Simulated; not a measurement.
Molecular dynamics, with input and output: C3H3AlClFO2 (part 1 of 2)

The run: molecular dynamics of C3H3AlClFO2, SMILES [F][Al-]1([Cl])[O]C=CC=[O+]1. Method and program: RKS BLYP-d3bjatm/def2-SVP.

The geometry comes from this level: PBE0-D4/def2-TZVP.

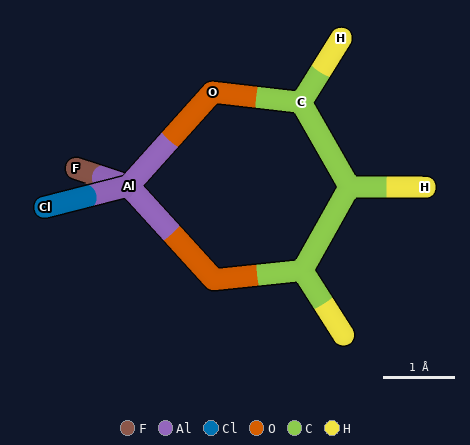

Fig. 1: The input geometry (stick view, seen at a tilt). Sticks mark near contacts. Bond lengths as drawn: Al–Cl 2.09 Å, Al–F 1.65 Å, Al–O 1.81 Å, C–C 1.39 Å, C–H 1.08 to 1.09 Å and C–O 1.27 Å.

### Input
```yaml
crystal:
  periodic: [false, false, false]
  atoms:
    - {symbol: F, position_ang: [-0.841240, -2.007685, 1.977598]}
    - {symbol: Al, position_ang: [0.339574, -1.091797, 1.288587]}
    - {symbol: Cl, position_ang: [2.294455, -1.271157, 2.014730]}
    - {symbol: O, position_ang: [-0.174792, 0.645068, 1.281995]}
    - {symbol: C, position_ang: [-0.405166, 1.337532, 0.244039]}
    - {symbol: C, position_ang: [-0.319681, 0.884280, -1.065561]}
    - {symbol: C, position_ang: [0.028394, -0.427433, -1.358893]}
    - {symbol: O, position_ang: [0.309312, -1.325285, -0.507493]}
    - {symbol: H, position_ang: [-0.696262, 2.375613, 0.425824]}
    - {symbol: H, position_ang: [-0.538833, 1.565508, -1.874927]}
    - {symbol: H, position_ang: [0.069641, -0.741646, -2.405297]}
basis:
  gaussian: {orbitals: def2-SVP}
hamiltonian: {xc: {name: BLYP}, dispersion: d3bjatm}
md: {timestep: 1 fs, n_steps: 50, ensemble: nvt_nose_hoover, temperature: 700, initial_velocities: maxwell_boltzmann, seed: 133}
```

Run on 4 threads of Arm Neoverse V1, 23 GiB of memory available, shared host.

Command:
```bash
dft run in.yaml --threads 4 --pin off --events-out ev --progress --plain --max-ram 11315MiB
```

### The program's output
```
Functional definition: BLYP
  name "BLYP"
  cite "Becke, Phys. Rev. A 38, 3098 (1988) doi:10.1103/PhysRevA.38.3098"
  cite "Lee, Yang & Parr, Phys. Rev. B 37, 785 (1988) doi:10.1103/PhysRevB.37.785"
  parameter beta = 0.0042
  parameter a = 0.04918
  parameter b = 0.132
  parameter c = 0.2533
  parameter d = 0.349
  exchange = b88_x(beta = beta)
  correlation = lyp_c(a = a, b = b, c = c, d = d)
1470 factors; their error is unknown
mean field evaluation 1: about -29070.0380 eV, gradient 7.5e1 eV
mean field evaluation 2: about -29047.2165 eV, gradient 1.4e2 eV
mean field evaluation 4: about -29080.8047 eV, gradient 8.7e0 eV
mean field evaluation 8: about -29080.9714 eV, gradient 6.5e-2 eV
mean field evaluation 16: about -29080.8865 eV, gradient 3.9e-4 eV
mean field -29080.88649448 eV, -1068.7028669394 hartree, gradient 4.5e-5 eV, S^2 0.000000; 0 other end points of the search recorded, 0 dependent functions left out
the calculation of the forces begins
reference -29080.88685747 eV, -1068.7028802791 hartree; 38, 38 occupied and 97, 97 virtual orbitals, 1470 factors
md step     0: t =     0.00 fs  T =   700.0 K  F+E_penalty+E_count = -29081.53267389 eV  E_kin = 0.814338 eV  conserved = -29080.71833589 eV  (31 SCF iters)
these checks for a lower state are left out or cut short: starts, cluster_reference, orbital_swaps, neighbouring_geometries, increment
1470 factors; their error is unknown
mean field -29080.85036734 eV, -1068.7015392915 hartree, gradient 8.0e-6 eV, S^2 0.000000; 0 other end points of the search recorded, 0 dependent functions left out
the calculation of the forces begins
reference -29080.85072964 eV, -1068.7015526056 hartree; 38, 38 occupied and 97, 97 virtual orbitals, 1470 factors
md step     1: t =     1.00 fs  T =   671.6 K  F+E_penalty+E_count = -29081.49615011 eV  E_kin = 0.781328 eV  conserved = -29080.71482251 eV  (34 SCF iters, 3 dispersion substeps)
[... from here on the SCF iterations and repeated set-up lines of each step are left out, up to the last step ...]
md step     2: t =     2.00 fs  T =   622.1 K  F+E_penalty+E_count = -29081.43503212 eV  E_kin = 0.723703 eV  conserved = -29080.71133747 eV  (34 SCF iters, 3 dispersion substeps)
md step     3: t =     3.00 fs  T =   590.6 K  F+E_penalty+E_count = -29081.39915185 eV  E_kin = 0.687091 eV  conserved = -29080.71209126 eV  (34 SCF iters, 3 dispersion substeps)
md step     4: t =     4.00 fs  T =   574.2 K  F+E_penalty+E_count = -29081.38150981 eV  E_kin = 0.667966 eV  conserved = -29080.71361626 eV  (34 SCF iters, 3 dispersion substeps)
md step     5: t =     5.00 fs  T =   555.5 K  F+E_penalty+E_count = -29081.35970968 eV  E_kin = 0.646231 eV  conserved = -29080.71361563 eV  (35 SCF iters, 3 dispersion substeps)
md step     6: t =     6.00 fs  T =   530.9 K  F+E_penalty+E_count = -29081.33079425 eV  E_kin = 0.617659 eV  conserved = -29080.71336039 eV  (35 SCF iters, 3 dispersion substeps)
md step     7: t =     7.00 fs  T =   503.9 K  F+E_penalty+E_count = -29081.29885962 eV  E_kin = 0.586152 eV  conserved = -29080.71304580 eV  (35 SCF iters, 3 dispersion substeps)
md step     8: t =     8.00 fs  T =   482.5 K  F+E_penalty+E_count = -29081.27238903 eV  E_kin = 0.561339 eV  conserved = -29080.71152866 eV  (35 SCF iters, 3 dispersion substeps)
md step     9: t =     9.00 fs  T =   484.7 K  F+E_penalty+E_count = -29081.27432740 eV  E_kin = 0.563880 eV  conserved = -29080.71109781 eV  (35 SCF iters, 3 dispersion substeps)
md step    10: t =    10.00 fs  T =   510.9 K  F+E_penalty+E_count = -29081.30796234 eV  E_kin = 0.594349 eV  conserved = -29080.71447609 eV  (35 SCF iters, 3 dispersion substeps)
md step    11: t =    11.00 fs  T =   525.1 K  F+E_penalty+E_count = -29081.32634604 eV  E_kin = 0.610824 eV  conserved = -29080.71663939 eV  (35 SCF iters, 3 dispersion substeps)
md step    12: t =    12.00 fs  T =   503.5 K  F+E_penalty+E_count = -29081.29868664 eV  E_kin = 0.585797 eV  conserved = -29080.71428944 eV  (35 SCF iters, 3 dispersion substeps)
md step    13: t =    13.00 fs  T =   467.7 K  F+E_penalty+E_count = -29081.25456944 eV  E_kin = 0.544117 eV  conserved = -29080.71215155 eV  (36 SCF iters, 3 dispersion substeps)
md step    14: t =    14.00 fs  T =   440.9 K  F+E_penalty+E_count = -29081.22374026 eV  E_kin = 0.512875 eV  conserved = -29080.71288048 eV  (35 SCF iters, 3 dispersion substeps)
md step    15: t =    15.00 fs  T =   418.3 K  F+E_penalty+E_count = -29081.19794842 eV  E_kin = 0.486650 eV  conserved = -29080.71364881 eV  (35 SCF iters, 3 dispersion substeps)
md step    16: t =    16.00 fs  T =   390.8 K  F+E_penalty+E_count = -29081.16520528 eV  E_kin = 0.454611 eV  conserved = -29080.71329931 eV  (35 SCF iters, 3 dispersion substeps)
md step    17: t =    17.00 fs  T =   359.4 K  F+E_penalty+E_count = -29081.12820569 eV  E_kin = 0.418065 eV  conserved = -29080.71321381 eV  (33 SCF iters, 3 dispersion substeps)
md step    18: t =    18.00 fs  T =   325.9 K  F+E_penalty+E_count = -29081.08891976 eV  E_kin = 0.379131 eV  conserved = -29080.71323737 eV  (35 SCF iters, 3 dispersion substeps)
md step    19: t =    19.00 fs  T =   295.1 K  F+E_penalty+E_count = -29081.05123125 eV  E_kin = 0.343323 eV  conserved = -29080.71173537 eV  (35 SCF iters, 3 dispersion substeps)
md step    20: t =    20.00 fs  T =   285.9 K  F+E_penalty+E_count = -29081.03890693 eV  E_kin = 0.332562 eV  conserved = -29080.71056694 eV  (35 SCF iters, 3 dispersion substeps)
md step    21: t =    21.00 fs  T =   308.3 K  F+E_penalty+E_count = -29081.06692979 eV  E_kin = 0.358634 eV  conserved = -29080.71296302 eV  (35 SCF iters, 3 dispersion substeps)
md step    22: t =    22.00 fs  T =   337.8 K  F+E_penalty+E_count = -29081.10279081 eV  E_kin = 0.392953 eV  conserved = -29080.71503253 eV  (35 SCF iters, 3 dispersion substeps)
md step    23: t =    23.00 fs  T =   351.6 K  F+E_penalty+E_count = -29081.11685948 eV  E_kin = 0.409076 eV  conserved = -29080.71358427 eV  (35 SCF iters, 3 dispersion substeps)
md step    24: t =    24.00 fs  T =   360.9 K  F+E_penalty+E_count = -29081.12554333 eV  E_kin = 0.419873 eV  conserved = -29080.71213892 eV  (35 SCF iters, 3 dispersion substeps)
md step    25: t =    25.00 fs  T =   380.2 K  F+E_penalty+E_count = -29081.14789318 eV  E_kin = 0.442306 eV  conserved = -29080.71279473 eV  (35 SCF iters, 3 dispersion substeps)
md step    26: t =    26.00 fs  T =   404.3 K  F+E_penalty+E_count = -29081.17579404 eV  E_kin = 0.470395 eV  conserved = -29080.71343259 eV  (35 SCF iters, 3 dispersion substeps)
md step    27: t =    27.00 fs  T =   425.1 K  F+E_penalty+E_count = -29081.19901458 eV  E_kin = 0.494584 eV  conserved = -29080.71337954 eV  (35 SCF iters, 3 dispersion substeps)
md step    28: t =    28.00 fs  T =   440.1 K  F+E_penalty+E_count = -29081.21593300 eV  E_kin = 0.511993 eV  conserved = -29080.71388709 eV  (35 SCF iters, 3 dispersion substeps)
md step    29: t =    29.00 fs  T =   443.6 K  F+E_penalty+E_count = -29081.21945045 eV  E_kin = 0.516001 eV  conserved = -29080.71445550 eV  (35 SCF iters, 3 dispersion substeps)
md step    30: t =    30.00 fs  T =   433.5 K  F+E_penalty+E_count = -29081.20520538 eV  E_kin = 0.504286 eV  conserved = -29080.71301800 eV  (35 SCF iters, 3 dispersion substeps)
md step    31: t =    31.00 fs  T =   428.2 K  F+E_penalty+E_count = -29081.19622904 eV  E_kin = 0.498141 eV  conserved = -29080.71130161 eV  (35 SCF iters, 3 dispersion substeps)
md step    32: t =    32.00 fs  T =   444.2 K  F+E_penalty+E_count = -29081.21559849 eV  E_kin = 0.516750 eV  conserved = -29080.71323206 eV  (35 SCF iters, 3 dispersion substeps)
md step    33: t =    33.00 fs  T =   462.3 K  F+E_penalty+E_count = -29081.23771172 eV  E_kin = 0.537852 eV  conserved = -29080.71550287 eV  (35 SCF iters, 3 dispersion substeps)
md step    34: t =    34.00 fs  T =   458.9 K  F+E_penalty+E_count = -29081.23107238 eV  E_kin = 0.533853 eV  conserved = -29080.71418221 eV  (35 SCF iters, 3 dispersion substeps)
md step    35: t =    35.00 fs  T =   444.7 K  F+E_penalty+E_count = -29081.21124522 eV  E_kin = 0.517348 eV  conserved = -29080.71219460 eV  (35 SCF iters, 3 dispersion substeps)
md step    36: t =    36.00 fs  T =   440.3 K  F+E_penalty+E_count = -29081.20494958 eV  E_kin = 0.512179 eV  conserved = -29080.71241701 eV  (33 SCF iters, 3 dispersion substeps)
md step    37: t =    37.00 fs  T =   445.7 K  F+E_penalty+E_count = -29081.21051215 eV  E_kin = 0.518468 eV  conserved = -29080.71308411 eV  (35 SCF iters, 3 dispersion substeps)
md step    38: t =    38.00 fs  T =   452.7 K  F+E_penalty+E_count = -29081.21739133 eV  E_kin = 0.526613 eV  conserved = -29080.71327346 eV  (35 SCF iters, 3 dispersion substeps)
md step    39: t =    39.00 fs  T =   455.6 K  F+E_penalty+E_count = -29081.22003795 eV  E_kin = 0.529996 eV  conserved = -29080.71405052 eV  (35 SCF iters, 3 dispersion substeps)
md step    40: t =    40.00 fs  T =   445.3 K  F+E_penalty+E_count = -29081.20712714 eV  E_kin = 0.518021 eV  conserved = -29080.71465830 eV  (35 SCF iters, 3 dispersion substeps)
md step    41: t =    41.00 fs  T =   419.5 K  F+E_penalty+E_count = -29081.17375520 eV  E_kin = 0.487987 eV  conserved = -29080.71284438 eV  (35 SCF iters, 3 dispersion substeps)
md step    42: t =    42.00 fs  T =   400.6 K  F+E_penalty+E_count = -29081.14818373 eV  E_kin = 0.465978 eV  conserved = -29080.71076992 eV  (35 SCF iters, 3 dispersion substeps)
md step    43: t =    43.00 fs  T =   408.2 K  F+E_penalty+E_count = -29081.15788956 eV  E_kin = 0.474884 eV  conserved = -29080.71308244 eV  (35 SCF iters, 3 dispersion substeps)
md step    44: t =    44.00 fs  T =   418.3 K  F+E_penalty+E_count = -29081.17119122 eV  E_kin = 0.486674 eV  conserved = -29080.71618622 eV  (35 SCF iters, 3 dispersion substeps)
md step    45: t =    45.00 fs  T =   398.1 K  F+E_penalty+E_count = -29081.14474184 eV  E_kin = 0.463135 eV  conserved = -29080.71489336 eV  (35 SCF iters, 3 dispersion substeps)
md step    46: t =    46.00 fs  T =   357.7 K  F+E_penalty+E_count = -29081.09341567 eV  E_kin = 0.416156 eV  conserved = -29080.71208657 eV  (35 SCF iters, 3 dispersion substeps)
md step    47: t =    47.00 fs  T =   326.7 K  F+E_penalty+E_count = -29081.05552431 eV  E_kin = 0.380109 eV  conserved = -29080.71168139 eV  (35 SCF iters, 3 dispersion substeps)
md step    48: t =    48.00 fs  T =   313.2 K  F+E_penalty+E_count = -29081.03901905 eV  E_kin = 0.364388 eV  conserved = -29080.71228718 eV  (35 SCF iters, 3 dispersion substeps)
md step    49: t =    49.00 fs  T =   310.0 K  F+E_penalty+E_count = -29081.03439412 eV  E_kin = 0.360665 eV  conserved = -29080.71278462 eV  (35 SCF iters, 3 dispersion substeps)
these checks for a lower state are left out or cut short: starts, cluster_reference, orbital_swaps, neighbouring_geometries, increment
1470 factors; their error is unknown
mean field -29080.41563867 eV, -1068.6855633075 hartree, gradient 1.5e-5 eV, S^2 0.000000; 0 other end points of the search recorded, 0 dependent functions left out
the calculation of the forces begins
reference -29080.41601529 eV, -1068.6855771479 hartree; 38, 38 occupied and 97, 97 virtual orbitals, 1470 factors
1470 factors; their error is unknown
mean field evaluation 416: about -29080.4992 eV, gradient 2.5e-1 eV
mean field -29080.41563867 eV, -1068.6855633075 hartree, gradient 1.9e-5 eV, S^2 0.000000; 1 other end points of the search recorded, 0 dependent functions left out
the calculation of the forces begins
reference -29080.41601529 eV, -1068.6855771479 hartree; 38, 38 occupied and 97, 97 virtual orbitals, 1470 factors
md step    50: t =    50.00 fs  T =   307.5 K  F+E_penalty+E_count = -29081.03117677 eV  E_kin = 0.357749 eV  conserved = -29080.71391493 eV  (34 SCF iters, 3 dispersion substeps)
```

Run time: the run behind this (11 atoms in its input) took 95 s on 4 threads of Arm Neoverse V1. The machine was shared, and the program was a development build.
